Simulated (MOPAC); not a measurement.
# PM6-D3H4 run of C2H2F2 (SMILES C=C(F)F)

Aim: the adiabatic ionisation energy of C2H2F2 at PM6-D3H4, from 2 runs. 

The calculation is run with MOPAC 23.2.5.

19 further runs of the same task are left out: 19 set aside as unsound or not needed.

**The experiment to reproduce.**

NIST CCCBDB quotes, for the gas: dipole moment 1.38 D.

The results are compared with them further down.

## Step 1: The molecule

The species is C2H2F2 (6 atoms), meant as a singlet with charge 0. As SMILES, `C=C(F)F`. All atoms were displaced at random from a relaxed shape. The run starts from this shape.

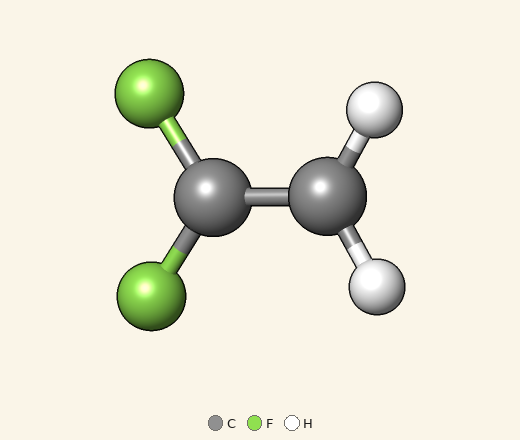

Viewed from a chosen angle; carbon grey, fluorine green, hydrogen white.

## Step 2: A geometry optimisation at PM6-D3H4

File mol.mop:

```
PM6-D3H4 BONDS CYCLES=300 DISP PRECISE GNORM=0.05 EF AUX(PRECISION=9) THREADS=1
C2H2F2, PM6-D3H4

C     -0.120354 1     0.467994 1    -0.528046 1
C      0.127890 1    -0.397462 1     0.429574 1
F     -0.469928 1    -0.367749 1     1.600979 1
F      0.903591 1    -1.416014 1     0.346696 1
H      0.393954 1     0.369006 1    -1.498981 1
H     -0.809601 1     1.270905 1    -0.398268 1
```

Run with:

```console
mopac mol.mop
```

mol.out:

```text
MOPAC v23.2.5
PM6-D3H4 CALCULATION RESULTS
[...]
 *  GNORM      - EXIT WHEN GRADIENT NORM DROPS BELOW 0.050
[...]
           Empirical Formula: C2 H2 F2  =     6 atoms
      MOLECULAR POINT GROUP   :   C2v
[...]
 CYCLE:     1 TIME:   0.000 TIME LEFT:  2.00D  GRAD.:   132.433 HEAT: -81.31444
[...]
 CYCLE:    18 TIME:   0.000 TIME LEFT:  2.00D  GRAD.:     0.023 HEAT: -83.84491
[...]
     SCF FIELD WAS ACHIEVED
[...]
     *    WARNING - An energy term is incorrect or missing!
     *    FINAL HEAT OF FORMATION     =    -83.84491 KCAL/MOL
     *    SUM OF CONTRIBUTIONS TO HoF =    -83.85216 KCAL/MOL
     *                     DIFFERENCE =      0.00725 KCAL/MOL
          TOTAL ENERGY            =      -1213.87623 EV
          ELECTRONIC ENERGY       =      -2708.55472 EV
          CORE-CORE REPULSION     =       1494.67849 EV
          COSMO AREA              =         87.57 SQUARE ANGSTROMS
          COSMO VOLUME            =         69.40 CUBIC ANGSTROMS
          GRADIENT NORM           =          0.02253          =       0.00920 PER ATOM
          IONIZATION POTENTIAL    =         11.000107 EV
          HOMO LUMO ENERGIES (EV) =        -11.000  0.281
          NO. OF FILLED LEVELS    =         12
          MOLECULAR WEIGHT        =         64.0346         POINT GROUP:  C2v
[...]
                             CARTESIAN COORDINATES
   1    C       -0.120017949     0.486845432    -0.558128274
   2    C        0.098614460    -0.388241955     0.414688355
   3    F       -0.447509041    -0.397394551     1.616837037
   4    F        0.907729999    -1.431211532     0.382346158
   5    H        0.378843422     0.415378881    -1.524351770
   6    H       -0.809893015     1.322317853    -0.441292344
           Empirical Formula: C2 H2 F2  =     6 atoms
      MOLECULAR POINT GROUP   :   C2v
[...]
              NET ATOMIC CHARGES AND DIPOLE CONTRIBUTIONS
  ATOM NO.   TYPE          CHARGE      No. of ELECS.   s-Pop       p-Pop
    1          C          -0.497306        4.4973     1.11981     3.37749
    2          C           0.373063        3.6269     1.12788     2.49906
    3          F          -0.142155        7.1422     1.96832     5.17383
    4          F          -0.142152        7.1422     1.96832     5.17383
    5          H           0.204275        0.7957     0.79573
    6          H           0.204275        0.7957     0.79572
 DIPOLE           X         Y         Z       TOTAL
 POINT-CHG.    -0.274     1.095    -1.217     1.660
 HYBRID         0.067    -0.269     0.299     0.407
 SUM           -0.207     0.826    -0.919     1.253
[...]
 * JOB ENDED NORMALLY *
[...]
```

It took 0.08 s on 1 thread of Arm Neoverse N1, shared host.

The path in brief:

| step | energy from the first frame kept (eV) | largest force (eV/Å) |
| --- | --- | --- |
| 0 | 0.0000 | 4.3703 |
| 1 | -0.0163 | 2.9141 |
| 2 | -0.0655 | 1.1412 |
| 3 | -0.0896 | 1.4090 |
| 4 | -0.1044 | 0.3904 |
| 5 | -0.1068 | 0.3392 |
| 6 | -0.1081 | 0.2227 |
| 7 | -0.1088 | 0.3384 |
| 8 | -0.1095 | 0.0594 |
| 9 | -0.1096 | 0.0270 |
| 10 | -0.1097 | 0.0150 |
| 11 | -0.1097 | 0.0081 |
| 12 | -0.1097 | 0.0075 |
| 13 | -0.1097 | 0.0062 |
| 14 | -0.1097 | 0.0060 |
| 15 | -0.1097 | 0.0055 |
| 16 | -0.1097 | 0.0015 |
| 17 | -0.1097 | 0.0007 |

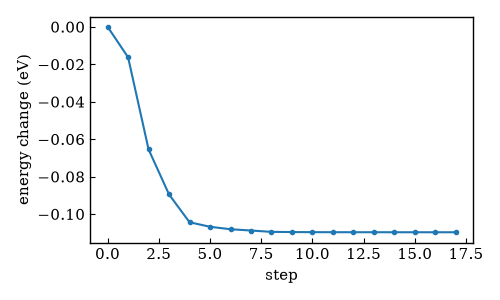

Energy along the run.

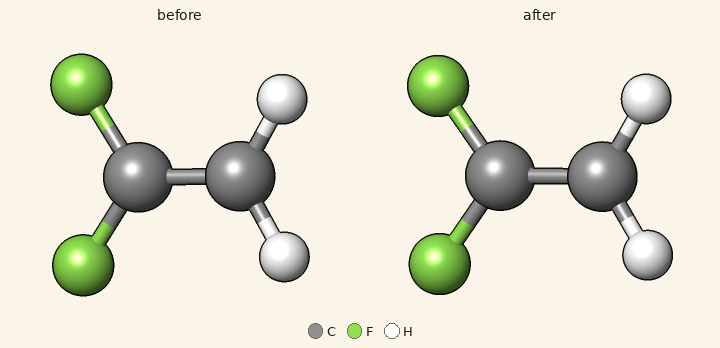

Before and after, at one scale.

After the run. Bond lengths: C1–C2 1.327 Å, C2–F3 1.320 Å, C2–F4 1.320 Å, C1–H5 1.090 Å, C1–H6 1.090 Å. Angles: C1–C2–F3 127.2°, C1–C2–F4 127.2°, F3–C2–F4 105.7°, C2–C1–H5 122.1°, C2–C1–H6 122.1°, H5–C1–H6 115.8°.

## Step 3: The doublet cation: a structure relaxation at PM6-D3H4

File input.mop:

```
PM6-D3H4 DISP CHARGE=1 CYCLES=300 GNORM=0.05 AUX(PRECISION=9) THREADS=1
C2H2F2 optimise

C     -0.120018 +1     0.486845 +1    -0.558128 +1
C      0.098614 +1    -0.388242 +1     0.414688 +1
F     -0.447509 +1    -0.397395 +1     1.616837 +1
F      0.907730 +1    -1.431212 +1     0.382346 +1
H      0.378843 +1     0.415379 +1    -1.524352 +1
H     -0.809893 +1     1.322318 +1    -0.441292 +1
```

Run with:

```console
mopac input.mop
```

input.out:

```text
MOPAC v23.2.5
PM6-D3H4 CALCULATION RESULTS
[...]
 *  GNORM      - EXIT WHEN GRADIENT NORM DROPS BELOW 0.050
[...]
           Empirical Formula: C2 H2 F2  =     6 atoms
      MOLECULAR POINT GROUP   :   C2v
[...]
 CYCLE:     1 TIME:   0.008 TIME LEFT:  2.00D  GRAD.:   219.002 HEAT:  162.5843
[...]
 CYCLE:    17 TIME:   0.000 TIME LEFT:  2.00D  GRAD.:     0.034 HEAT:  155.0913
[...]
     SCF FIELD WAS ACHIEVED
[...]
                              SUM =        155.09127 KCAL/MOL = FINAL HEAT OF FORMATION
          TOTAL ENERGY            =      -1203.50239 EV
          ELECTRONIC ENERGY       =      -2690.61768 EV
          CORE-CORE REPULSION     =       1487.11529 EV
          COSMO AREA              =         87.89 SQUARE ANGSTROMS
          COSMO VOLUME            =         69.81 CUBIC ANGSTROMS
          GRADIENT NORM           =          0.03399          =       0.01388 PER ATOM
          IONIZATION POTENTIAL    =         18.516235 EV
          ALPHA SOMO LUMO (EV)    =        -18.516 -8.086
          BETA  SOMO LUMO (EV)    =        -21.287 -9.724
          NO. OF ALPHA ELECTRONS  =         12
          NO. OF BETA  ELECTRONS  =         11
          MOLECULAR WEIGHT        =         64.0346         POINT GROUP:  C2v
[...]
                             CARTESIAN COORDINATES
   1    C       -0.126378144     0.512239548    -0.586488372
   2    C        0.108618215    -0.427486545     0.458437750
   3    F       -0.449965419    -0.396516111     1.616392434
   4    F        0.909759910    -1.430491022     0.381201295
   5    H        0.385296080     0.418279443    -1.565906394
   6    H       -0.827073978     1.360282871    -0.445962990
           Empirical Formula: C2 H2 F2  =     6 atoms
      MOLECULAR POINT GROUP   :   C2v
[...]
              NET ATOMIC CHARGES AND DIPOLE CONTRIBUTIONS
  ATOM NO.   TYPE          CHARGE      No. of ELECS.   s-Pop       p-Pop
    1          C          -0.119316        4.1193     1.20751     2.91180
    2          C           0.554096        3.4459     1.20958     2.23633
    3          F           0.028703        6.9713     1.96846     5.00284
    4          F           0.028754        6.9712     1.96846     5.00279
    5          H           0.253882        0.7461     0.74612
    6          H           0.253881        0.7461     0.74612
 DIPOLE           X         Y         Z       TOTAL
 POINT-CHG.    -0.719     2.878    -3.201     4.364
 HYBRID         0.081    -0.322     0.358     0.488
 SUM           -0.639     2.556    -2.843     3.876
[...]
                    (S**2)  =    0.752065
[...]
 * JOB ENDED NORMALLY *
[...]
```

It took 0.08 s on 1 thread of Arm Neoverse N1, shared host.

Step by step:

| step | energy from the first frame kept (eV) | largest force (eV/Å) |
| --- | --- | --- |
| 0 | 0.0000 | 7.8224 |
| 1 | -0.2321 | 2.7228 |
| 2 | -0.2415 | 2.2344 |
| 3 | -0.2972 | 1.0814 |
| 4 | -0.3085 | 0.7285 |
| 5 | -0.3225 | 0.3738 |
| 6 | -0.3235 | 0.2885 |
| 7 | -0.3245 | 0.1686 |
| 8 | -0.3249 | 0.0490 |
| 9 | -0.3249 | 0.0147 |
| 10 | -0.3249 | 0.0054 |
| 11 | -0.3249 | 0.0030 |
| 12 | -0.3249 | 0.0028 |
| 13 | -0.3249 | 0.0023 |
| 14 | -0.3249 | 0.0032 |
| 15 | -0.3249 | 0.0020 |
| 16 | -0.3249 | 0.0012 |

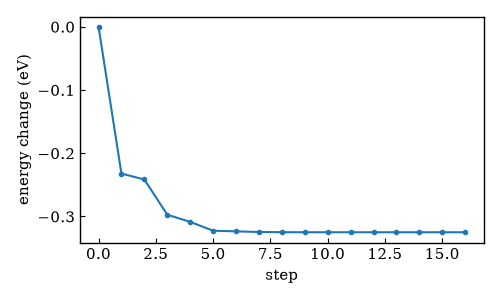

Energy along the run.

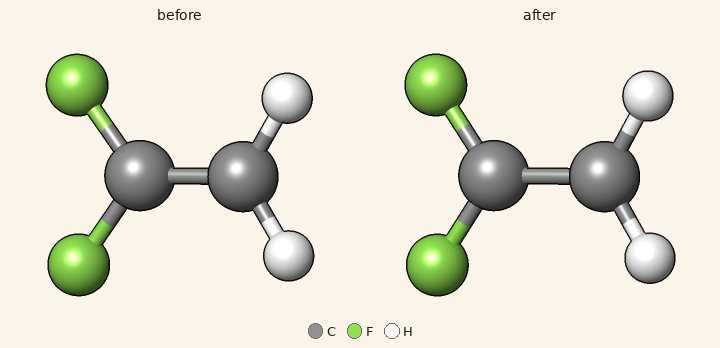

Before and after, at one scale.

After the run. Bond lengths: C1–C2 1.425 Å, C2–F3 1.286 Å, C2–F4 1.286 Å, C1–H5 1.109 Å, C1–H6 1.109 Å. Angles: C1–C2–F3 124.9°, C1–C2–F4 125.0°, F3–C2–F4 110.1°, C2–C1–H5 121.0°, C2–C1–H6 121.0°, H5–C1–H6 117.9°.

## Step 4: Results

Level: PM6-D3H4.

| quantity | value |
| --- | --- |
| run 1, PM6-D3H4: total energy at the end | -44.60913 Eh |
| run 1, PM6-D3H4: dipole moment | 1.25 D |
| run 1, PM6-D3H4: HOMO energy | -11.00 eV |
| run 1, PM6-D3H4: LUMO energy | 0.28 eV |
| run 1, PM6-D3H4: HOMO–LUMO gap | 11.28 eV |
| run 1, PM6-D3H4: dispersion energy | -1.02 kJ/mol |
| run 1, PM6-D3H4: heat of formation | -83.8 kcal/mol |
| doublet cation: total energy at the end | -44.22790 Eh |
| doublet cation: HOMO energy (over α and β) | -18.52 eV |
| doublet cation: LUMO energy (over α and β) | -9.72 eV |
| doublet cation: dispersion energy | -1.02 kJ/mol |
| doublet cation: heat of formation | 155.1 kcal/mol |
| doublet cation: ⟨S²⟩ | 0.752 |
| adiabatic ionisation energy (to the doublet cation, no zero-point term) | 10.361 eV |

What this shows: The adiabatic ionisation energy (to the doublet cation, no zero-point term) is 10.36 eV (1000 kJ/mol). The optimisation (run 1, PM6-D3H4) took 17 steps and changed the energy by -0.110 eV. The measured dipole moment is 1.38 D (NIST CCCBDB); the computed value is 0.13 D (9 %) too low. The optimisation (doublet cation) took 16 steps and changed the energy by -0.325 eV.
